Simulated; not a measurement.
## SnO2 (Cassiterite, P4_2/mnm): pressure against volume, fitted and tested on a withheld row

System: SnO2 (Cassiterite, P4_2/mnm), 4 O and 2 Sn in the cell. From the study “SnO2 (Cassiterite, P4_2/mnm): zone-centre modes under pressure”.

Method: DFT LDA, scalar-relativistic, plane waves, PAW; PAW set soft_1. Settings shared by all rows: cutoff 420 eV. Spin-orbit coupling is left out, which can matter for the heavy elements here. The PAW files were made for PBE; the program adapts parts of them to the functional of the run, but their partial waves stay those of PBE, an approximation that was not tested in this session. Only the zone centre was solved, so an instability at another wavevector cannot show here.

Each row is one cell with its response, relaxed at fixed volume as far as symmetry leaves anything free; energies are extrapolated to zero smearing, and E0 is that at rest; the axis is the Cartesian z axis of the cell; imaginary frequencies occur in the series; shape and atoms are relaxed in each cell where symmetry leaves them free.

Computed values, one withheld:

```tsv
volume (Å³/atom)	pressure (GPa)
10.657	?
10.894	20.94
11.131	14.74
11.367	9.23
11.604	4.33
11.723	2.10
11.841	0.00
12.078	-3.83
12.315	-7.18
12.552	-10.11
```

Choose a law, fit it, and give the withheld pressure (volume = 10.657 Å³/atom).

**Law.** The bulk modulus is B = −dP/d ln V, and it changes with volume, so the pressure is fitted as a parabola in u = ln(V/11.723). In symbols, P = c0 + c1 u + c2 u², with pressure in GPa.

**Fit.** Least squares on 9 rows gives c0 = 2.0872, c1 = -215.899 and c2 = 554.71.

```tsv
volume (Å³/atom)	u	computed	fit	computed − fit
10.894	-0.073341	20.94	20.905	0.035
11.131	-0.051819	14.74	14.764	-0.024
11.367	-0.030838	9.23	9.273	-0.043
11.604	-0.010203	4.33	4.348	-0.018
11.723	0	2.10	2.087	0.013
11.841	0.010015	0.00	-0.019	0.019
12.078	0.029833	-3.83	-3.860	0.030
12.315	0.049265	-7.18	-7.203	0.023
12.552	0.068327	-10.11	-10.075	-0.035
```

At V = 11.723, where u = 0, the slope gives B = −dP/d ln V = 216 GPa. The fit crosses zero pressure at u = 0.00992, V = 11.84 Å³/atom.

**Prediction.** At volume = 10.657 Å³/atom, u = -0.095336, so the law predicts 27.712 GPa. The computed value is 27.89 GPa, 0.178 above the prediction (0.6 % of it). The row lies beyond the fitted rows, so this is an extrapolation. The miss is 6.3 times the rms residual of the fit, 0.028.

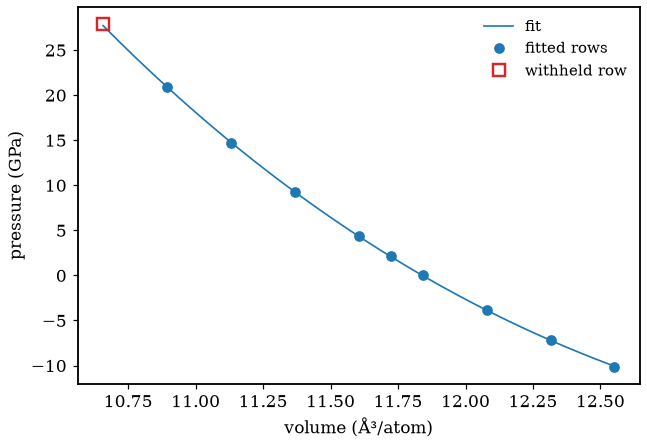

The rows, the fitted law and the withheld row.

Measured cost of this study's runs, whether or not they are used above (LDA, SnO2, 6 atoms, cutoff 420 eV), all on 8 threads of Arm Neoverse V1, shared host:

| run | k-mesh | runs | wall time |
| --- | --- | --- | --- |
| cell relaxation | 6×6×8 | 1 | 6.8 s |
| cell relaxation | 12×12×12 | 10 | 7.8 to 27 s each |
| DFPT phonons and Raman tensors | 12×12×12 | 1 | 9.1 min |
| DFPT phonons | 12×12×12 | 9 | 3.8 to 4.5 min each |

[Logs are printed without paths, hosts, clocks, repeated set-up lines and the standing remarks that a program may print on its own settings, such as how far it seeks lower states.]

[Hosts, paths, dates, database ids (printed as entryN), source tags and the programs' standing remarks are cut or masked in the printed files.]
